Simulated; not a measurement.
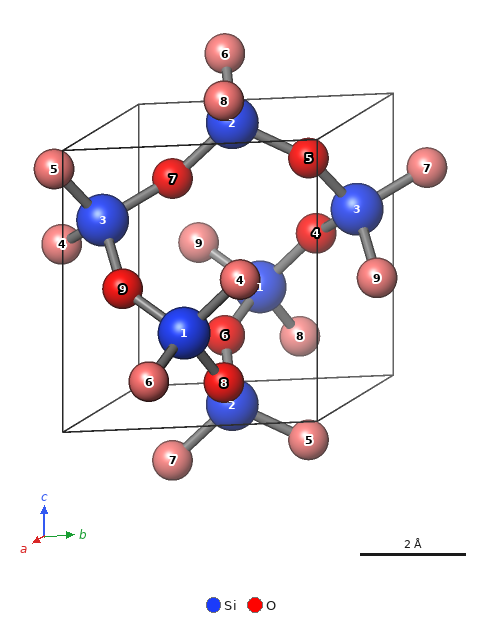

*The structure (ball-and-stick view of the cell of the calculation, seen slightly off an axis; neighbours outside the cell are drawn fainter; atoms are numbered from 1 in the order of the input). An atom can appear more than once, as a periodic image.*

Near neighbours in the periodic cell (some may lie outside the picture): Si has 4 O at 1.63 Å; O has 2 Si at 1.63 Å.

**Phonon calculation, with input and output: SiO$_{2}$**

- system: SiO$_{2}$ (P3₂21, 9 atoms in the cell)
- method: DFT PBE, scalar-relativistic, plane waves, PAW, no spin polarisation

The structure derives from a Materials Project entry. It belongs to a series of runs on one base structure; here: dielectric tensors at the zone centre. Figures and captions count atoms from 1; the log counts them from 0 in places.

**Input file**
```yaml
crystal:
  lattice:
    - [5.0184321724, 0.0, 0.0]
    - [-2.5092160862, 4.3460897484, 0.0]
    - [0.0, 0.0, 5.5095000252]
  atoms:
    - { symbol: Si, position: [0.0, 0.4764209227, 0.3333333333] }
    - { symbol: Si, position: [0.5235790773, 0.5235790773, 0.0] }
    - { symbol: Si, position: [0.4764209227, 0.0, 0.6666666667] }
    - { symbol: O, position: [0.1583703035, 0.7439649985, 0.5389839566] }
    - { symbol: O, position: [0.585594695, 0.8416296965, 0.8723172899] }
    - { symbol: O, position: [0.2560350015, 0.414405305, 0.2056506233] }
    - { symbol: O, position: [0.414405305, 0.2560350015, 0.7943493767] }
    - { symbol: O, position: [0.8416296965, 0.585594695, 0.1276827101] }
    - { symbol: O, position: [0.7439649985, 0.1583703035, 0.4610160434] }
basis:
  ecutwfc: 420
kpoints:
  mp_grid: { grid: [6, 6, 4] }
hamiltonian:
  xc: pbe
scf:
  occupations: { method: fixed }
output: {}
phonons:
  method: dfpt
  dielectric: true
  rigid_motions: translations
```

Machine: 4 threads of Arm Neoverse V2, 24 GiB of memory available, shared host.

Run as:
```bash
dft run input.yaml --threads 4 --pin off --max-ram 10240MiB --backend cpu --events-out ev --progress --plain --runs-dir out
```

**The program's output**
```
Engine: dft, aarch64-unknown-linux-gnu
Pseudopotentials: kind: paw
Pseudopotential: Si, paw, valence charge 4, recommended cutoff 420 eV (normal), Si.paw
Pseudopotential: O, paw, valence charge 6, recommended cutoff 420 eV (normal), O.paw
Functional definition: PBE
  parameter kappa = 0.804
  parameter beta = 0.06672455060314922
  exchange = pbe_x(kappa = kappa, mu = beta*pi^2/3)
  correlation = pbe_c(beta = beta)
Crystal: 9 atoms, lattice volume = 120.165 Å³
Basis set: ecut = 420 eV, 2365 PW (Γ), exchange–correlation on 72×72×96 points (8 copies of the dense FFT grid, shifted against one another)
Bands: 33, of which v1, the nominal top of the filled ones, is band 24 counted from 1 (23 counted from 0)
Symmetry: 6 space group operations
k-points: 76 of 144 (irreducible under 1 space group operation, time reversal used)
Non-local potential: Si, projectors of the file, l = 0: 2, l = 1: 2, l = 2: 2
Non-local potential: O, projectors of the file, l = 0: 2, l = 1: 2, l = 2: 1
PAW form: soft (Blöchl's): semilocal exchange-correlation on the pseudo side does not see the compensation charge
PAW one-centre angular grid: Si, 110 points (default); XC on 64 Gauss nodes
PAW one-centre angular grid: O, 110 points (default); XC on 64 Gauss nodes
Initial density: superposition of atomic densities (neutral atoms: chi_scale 0, normalization atom), corrected by the library's trained network
Initial wavefunctions: pseudopotential atomic-orbital guess
Functional: x = pbe(κ = 0.804, μ = 0.2195149727645171), c = pbe(β = 0.06672455060314922)
SCF iter   1: F=—  HF=-5322.220459 eV  |F-HF|=—  |Δ(HF+E_count)|=         —  Δρ=1.53e-3  dr2=1.70e-3  ethr=1.77e-3  ⟨swp⟩=4.9  Hψ=11423  notcnv=0  defer=479
preconditioner: auto → Resta (q_TF=auto, 2.341 Å⁻¹)  ε∞=3.0  [insulator: Δε(μ)=5.677 eV  Ē_g=16.654 eV  n_scr=22 (ndim 8)  ℏωp=23.5 eV  f_vac=0.148  ε∞_Penn≈3.0]
SCF iter   2: F=—  HF=-5322.222013 eV  |F-HF|=—  |Δ(HF+E_count)|=   1.55e-3  Δρ=5.83e-4  dr2=1.63e-4  ethr=3.54e-6  ⟨swp⟩=2.3  Hψ=4647  notcnv=0  defer=530
SCF iter   3: F=—  HF=-5322.222431 eV  |F-HF|=—  |Δ(HF+E_count)|=   4.18e-4  Δρ=2.49e-4  dr2=4.12e-5  ethr=3.39e-7  ⟨swp⟩=2.0  Hψ=3871  notcnv=0  defer=530
SCF iter   4: F=—  HF=-5322.222556 eV  |F-HF|=—  |Δ(HF+E_count)|=   1.25e-4  Δρ=3.98e-5  dr2=1.99e-6  ethr=8.59e-8  ⟨swp⟩=2.0  Hψ=3874  notcnv=0  defer=530
SCF iter   5: F=—  HF=-5322.222560 eV  |F-HF|=—  |Δ(HF+E_count)|=   4.40e-6  Δρ=9.63e-6  dr2=1.28e-7  ethr=4.14e-9  ⟨swp⟩=2.5  Hψ=4215  notcnv=0  defer=325
SCF iter   6: F=—  HF=-5322.222561 eV  |F-HF|=—  |Δ(HF+E_count)|=   3.28e-7  Δρ=1.98e-6  dr2=4.19e-9  ethr=2.67e-10  ⟨swp⟩=2.0  Hψ=3638  notcnv=0  defer=338
SCF iter   7: F=-5322.222561 eV  HF=-5322.222561 eV  |F-HF|=1.53e-10  |Δ(HF+E_count)|=   9.88e-9  Δρ=3.05e-7  dr2=7.85e-11  ethr=1.00e-12  ⟨swp⟩=14.8  Hψ=19931  notcnv=0
SCF 1 converged in 7 iterations: F = -5322.222561 eV  dr2 = 7.85e-11
  greatest PAW one-centre occupation: 0.861 electrons in one spin orbital (limit 2), on the O atom at site 7 (counted from 0), in its partial waves of l = 0
DFPT response loops at Γ: preconditioner auto → none (the input reference at scf.mixing.eps_inf says where Resta's filter doesn't serve); β = 0.50; Broyden in place of MSR1
SCF converged after 7 iterations
Free energy (F): -5322.222561 eV
Harris-Foulkes:  -5322.222561 eV  (|F-HF|=1.53e-10)
Internal energy: -5322.222561 eV  (E = F + TS)
E sigma→0 (E₀):  -5322.222561 eV
Fermi energy:    1.999451 eV
--- Per-component energies (eV) ---
  E_band       = -228.470764
  E_kinetic    = 1204.114549
  E_local      = -3053.315855  (includes V_loc(G=0)·N_el)
  E_nonlocal   = 359.405338
  E_hartree    = 1100.252310
  E_xc         = -611.717161
  E_vxc        = -709.899820  (∫ρ·V_xc dr)
  E_paw        = -2493.281292  (= ΣΔE_a)
  E_vpaw       = -229.295260  (= ΣTr[D̂ρ^β])
  E_aug_tail   = 0.015601  (compensation charges beyond the density's cutoff)
  E_ewald      = -1827.696051
  E_smearing   = -0.000000  (= −TS)
  E_closure    = -0.000000  (closes the sum)
  Σ components = -5322.222561   (vs F -5322.222561, Δ=0.00e0)
--- Band table (eV; the first three rows and the last of 76) ---
  k-point 0: bands = ["-17.2260", "-15.7850", "-15.7850", "-15.1840", "-15.1507", "-15.1507", "-6.2415", "-6.2415", "-3.3989", "-3.3023", "-3.1502", "-3.1502", "-0.7754", "-0.7754", "-0.6583", "-0.3929", "0.5135", "0.5135", "0.5135", "1.0515", "1.0515", "1.4962", "1.6708", "1.6708", "7.6840", "11.0904", "11.0904", "11.3575", "11.3575", "12.4492", "13.2360", "13.9572", "14.6082"]
  k-point 1: bands = ["-17.1125", "-16.3150", "-15.3471", "-15.1804", "-15.1612", "-15.1422", "-7.0429", "-5.1916", "-3.5486", "-3.4566", "-3.4557", "-2.7550", "-0.8502", "-0.5701", "-0.5575", "-0.2226", "0.2404", "0.4080", "0.4954", "0.5364", "1.0048", "1.6206", "1.7372", "1.9283", "8.2622", "10.8270", "10.9822", "11.0075", "11.9140", "12.5949", "12.6885", "13.8778", "14.1226"]
  k-point 2: bands = ["-16.7903", "-16.7903", "-15.1723", "-15.1717", "-15.1717", "-15.1388", "-7.3461", "-4.1976", "-4.1976", "-3.5560", "-3.5560", "-2.5480", "-0.6231", "-0.6231", "-0.4756", "0.0443", "0.0443", "0.1738", "0.1738", "0.4556", "0.8681", "1.8697", "1.8697", "1.8781", "9.5816", "9.5816", "10.7981", "11.5790", "11.5790", "12.4428", "13.2195", "13.2195", "13.5710"]
  k-point 75: bands = ["-16.7202", "-16.2996", "-15.8460", "-15.2328", "-15.1796", "-15.1734", "-6.2257", "-5.2664", "-4.3912", "-3.2351", "-3.0066", "-2.8641", "-1.0874", "-1.0619", "-0.3552", "-0.0633", "-0.0170", "0.5263", "0.7607", "0.8552", "1.1572", "1.2355", "1.4043", "1.7953", "10.3919", "10.9556", "11.4149", "11.5883", "11.9672", "12.2606", "12.3989", "13.0604", "13.1557"]
--- Phonons (Γ-DFPT): 5 representative perturbations + reference, on 76 of 144 k-points (Σ response iterations 20) ---
  k mesh reduced under 1 symmetry operation, with k and −k counted as one. Each operation leaves every solved perturbation unchanged. A smaller set is not considered because the run solves the response to a homogeneous field
  ASR residual: 1.286e-4 → 0.000e0 eV/Å²; symmetrization residual: 2.109e-5 eV/Å²
  ASR residual per site (eV/Å²): 8.92e-5 8.92e-5 1.26e-4 1.29e-4 1.29e-4 1.29e-4 1.29e-4 1.29e-4 1.29e-4
  Γ frequencies (cm⁻¹): 0.00 0.00 0.00 114.21 114.21 162.12 245.83 245.83 339.18 349.21 372.98 372.98 414.55 414.55 431.19 453.61 660.43 660.43 746.47 758.43 758.43 1028.78 1028.78 1034.65 1046.46 1129.72 1129.72
  ε∞ (high-frequency dielectric tensor):
        2.426547     0.000000     0.000000
        0.000000     2.426547     0.000000
        0.000000     0.000000     2.455959
  ε⁰ (static dielectric tensor: ions relaxed, cell fixed):
        4.561647    -0.000000     0.000000
       -0.000000     4.561647     0.000000
        0.000000     0.000000     4.790978
  ε⁰ − ε∞ (ionic part):
        2.135100    -0.000000     0.000000
       -0.000000     2.135100     0.000000
        0.000000     0.000000     2.335019
  softest optical mode at Γ: 114.21 cm⁻¹; the repairs (sum rule, projections) moved no ω² at Γ by more than (3.63 cm⁻¹)²
  Born effective charges Z* (e; rows j = field, columns β = displacement):
    site 0:
         3.53440    0.30460    0.23621
         0.30460    3.18267    0.13638
        -0.20257   -0.11695    3.46881
    site 1:
         3.53440   -0.30460   -0.23621
        -0.30460    3.18267    0.13638
         0.20257   -0.11695    3.46881
    site 2:
         3.00681    0.00000    0.00000
        -0.00000    3.71026   -0.27276
         0.00000    0.23391    3.46881
    site 3:
        -1.32005   -0.55394   -0.38311
        -0.50772   -2.03849   -0.76764
        -0.33302   -0.80137   -1.73441
    site 4:
        -1.39917    0.55340   -0.47324
         0.59962   -1.95937    0.71561
        -0.52749    0.68909   -1.73441
    site 5:
        -2.31859   -0.06879    0.85635
        -0.02257   -1.03995    0.05203
         0.86052    0.11228   -1.73441
    site 6:
        -1.32005    0.55394    0.38311
         0.50772   -2.03849   -0.76764
         0.33302   -0.80137   -1.73441
    site 7:
        -2.31859    0.06879   -0.85635
         0.02257   -1.03995    0.05203
        -0.86052    0.11228   -1.73441
    site 8:
        -1.39917   -0.55340    0.47324
        -0.59962   -1.95937    0.71561
         0.52749    0.68909   -1.73441
  Z* charge neutrality: 3.453e-5 e pre-enforcement
  k-mesh period / interband length: 22.0 Å / 0.96 Å = 22.86 at k = (0.0000, 0.0000, 0.0000), direct gap 6.013 eV — 14 or more, which is no proof of convergence
  optical modes at Γ without the LO–TO term, one row a degenerate level:
      ω (cm⁻¹)  modes    IR ((D/Å)²/amu)
        114.21      2             0.0013
        162.12      1             0.0000
        245.83      2             0.2700
        339.18      1             0.0000
        349.21      1             4.7963
        372.98      2             5.3134
        414.55      2            17.3618
        431.19      1             0.0000
        453.61      1             9.3635
        660.43      2             0.7099
        746.47      1             1.9989
        758.43      2             6.9170
       1028.78      2            87.4735
       1034.65      1            46.1720
       1046.46      1             0.0000
       1129.72      2             0.6249
  optical modes at Γ + LO–TO along q̂ = [1.0000, 0.0000, 0.0000]:
      ω (cm⁻¹)  modes    IR ((D/Å)²/amu)
        114.21      1             0.0007
        114.22      1             0.0002
        162.12      1             0.0000
        245.83      1             0.1350
        246.74      1             0.0279
        339.18      1             0.0000
        349.21      1             4.7963
        372.98      1             2.6567
        379.93      1             0.1719
        414.55      1             8.6809
        431.19      1             0.0000
        453.61      1             9.3635
        472.61      1             4.9847
        660.43      1             0.3549
        661.84      1             0.1812
        746.47      1             1.9989
        758.43      1             3.4585
        769.63      1             1.5479
       1028.78      1            43.7367
       1034.65      1            46.1720
       1046.46      1             0.0000
       1128.06      1             0.8069
       1129.72      1             0.3125
       1191.63      1            51.6153
  optical modes at Γ + LO–TO along q̂ = [0.0000, 1.0000, 0.0000]:
      ω (cm⁻¹)  modes    IR ((D/Å)²/amu)
        114.21      1             0.0007
        114.22      1             0.0002
        162.12      1             0.0000
        245.83      1             0.1350
        246.74      1             0.0279
        339.18      1             0.0000
        349.21      1             4.7963
        372.98      1             2.6567
        379.93      1             0.1719
        414.55      1             8.6809
        431.19      1             0.0000
        453.61      1             9.3635
        472.61      1             4.9847
        660.43      1             0.3549
        661.84      1             0.1812
        746.47      1             1.9989
        758.43      1             3.4585
        769.63      1             1.5479
       1028.78      1            43.7367
       1034.65      1            46.1720
       1046.46      1             0.0000
       1128.06      1             0.8069
       1129.72      1             0.3125
       1191.63      1            51.6153
  optical modes at Γ + LO–TO along q̂ = [0.0000, 0.0000, 1.0000]:
      ω (cm⁻¹)  modes    IR ((D/Å)²/amu)
        114.21      2             0.0013
        162.12      1             0.0000
        245.83      2             0.2700
        339.18      1             0.0000
        369.56      1             0.7835
        372.98      2             5.3134
        414.55      2            17.3618
        431.19      1             0.0000
        511.42      1             5.7181
        660.43      2             0.7099
        753.36      1             1.0069
        758.43      2             6.9170
       1028.78      2            87.4735
       1046.46      1             0.0000
       1129.72      2             0.6249
       1200.10      1            54.8222
```

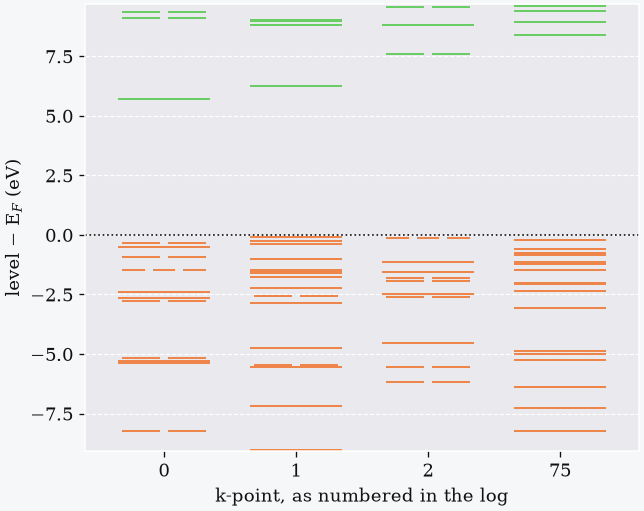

*Kohn–Sham levels near the Fermi level (dotted) at the few k-points that the log prints; levels within 0.02 eV of each other stand side by side.*

Among these points the highest filled and lowest empty levels are 5.76 eV apart; the gap on the full mesh, 5.68 eV, has an edge at a point that isn't printed.

**Results in brief**

- outcome: converged
- space group (tolerance 0.01 Å): P3₂21 (154)
- electrons treated: 48
- free energy: −5322.2226 eV
- Fermi energy: 1.999 eV
- gap on the k-point mesh: 5.68 eV
- ε∞ (xx, yy, zz): 2.43, 2.43, 2.46
- wall time: 90 s (CPU time 5.8 min)
- peak memory: 1.4 GiB
